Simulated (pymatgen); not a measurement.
# Indexing a cubic powder pattern

A cubic substance gives the powder pattern below with neutrons of 1.1545 Å. The first six lines stand at 2θ = 18.15°, 20.99°, 29.86°, 35.16°, 36.78° and 42.73°. What is the lattice, and how long is the edge of its cell?

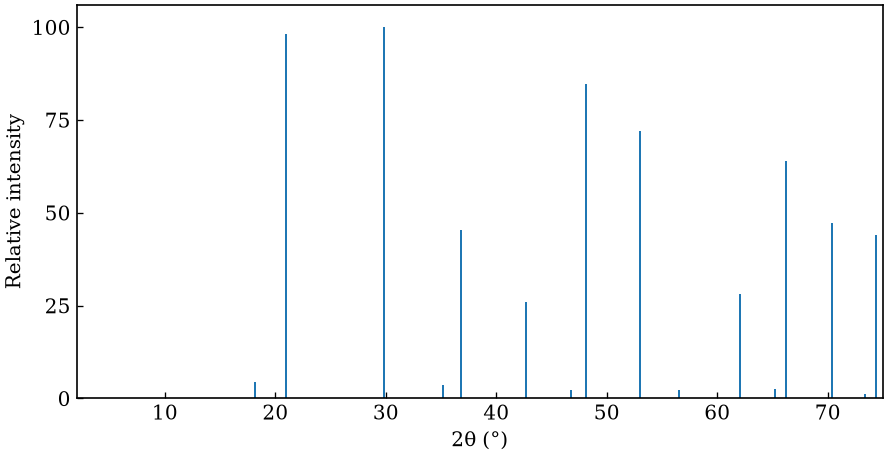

## Solution

For a cubic cell sin² θ = λ²(h² + k² + l²)/(4a²), so the values of sin² θ stand to each other as sums of three squares. Divided by the first they become whole only when multiplied by 3:

| 2θ (°) | sin² θ | ratio to the first | × 3 | hkl | a (Å) |
| --- | --- | --- | --- | --- | --- |
| 18.15 | 0.02488 | 1.000 | 3 | 111 | 6.339 |
| 20.99 | 0.03318 | 1.334 | 4 | 200 | 6.338 |
| 29.86 | 0.06638 | 2.668 | 8 | 220 | 6.337 |
| 35.16 | 0.09123 | 3.667 | 11 | 311 | 6.339 |
| 36.78 | 0.09953 | 4.001 | 12 | 222 | 6.338 |
| 42.73 | 0.13272 | 5.335 | 16 | 400 | 6.338 |

The sums 3, 4, 8, 11, 12, 16 belong to indices that are all even or all odd ((111), (200), (220), (311), (222), (400)), which marks a face-centred lattice. Each line then gives a = λ√(h² + k² + l²)/(2 sin θ); the mean is 6.338 Å. The lines were computed for NdSb (space group Fm3̄m) with a = 6.338 Å. Lines under 1 % of the strongest are left out.

Measured cost: 1.4 s on 1 thread of Arm Neoverse V1, shared host (pymatgen, neutron powder pattern, NdSb).
